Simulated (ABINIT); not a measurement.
# Electron bands of HfPbO₃

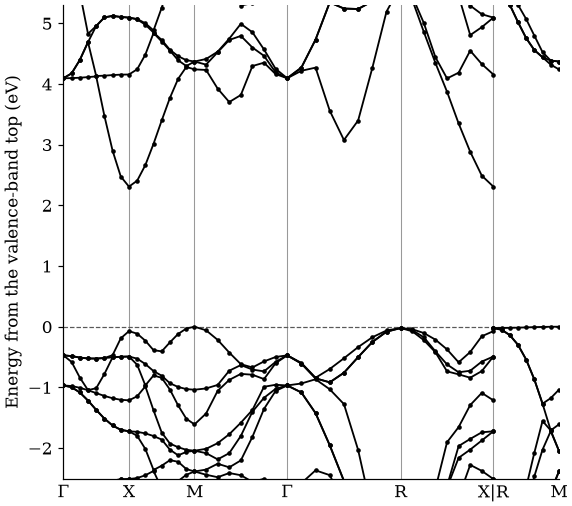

HfPbO₃, cubic, space group Pm3̄m (No. 221); a = 4.155 Å. These bands were calculated in ABINIT with the LDA functional (a plane-wave cutoff of 980 eV). Dots are the computed points. Zero is the top of the valence band.

On the lines shown, the highest filled state is at M, the lowest empty one at X. The gap between them is 2.31 eV and indirect; the smallest vertical gap is 2.38 eV, at X. Gaps from LDA tend to fall short of measured ones, often by a third or more. The run leaves out spin–orbit coupling, which for Pb and Hf splits and shifts bands noticeably.

| point | highest filled (eV) | lowest empty (eV) | difference (eV) |
| --- | --- | --- | --- |
| Γ | −0.47 | 4.09 | 4.57 |
| X | −0.07 | 2.31 | 2.38 |
| M | 0.00 | 4.24 | 4.24 |
| R | −0.02 | 5.62 | 5.64 |

Some of these levels lie outside the frame of the plot.

Measured cost of this study's runs, whether or not they are used above (ABINIT, LDA, HfPbO3, 5 atoms, cutoff 36 Ha), all on 4 MPI ranks of Arm Neoverse V2, shared host:

| run | k-mesh | wall time |
| --- | --- | --- |
| SCF | 6×6×6 | 34 s |
| bands | – | 43 s |

Each time is that of one step. Some steps read the files of earlier runs, which need not all be listed here.
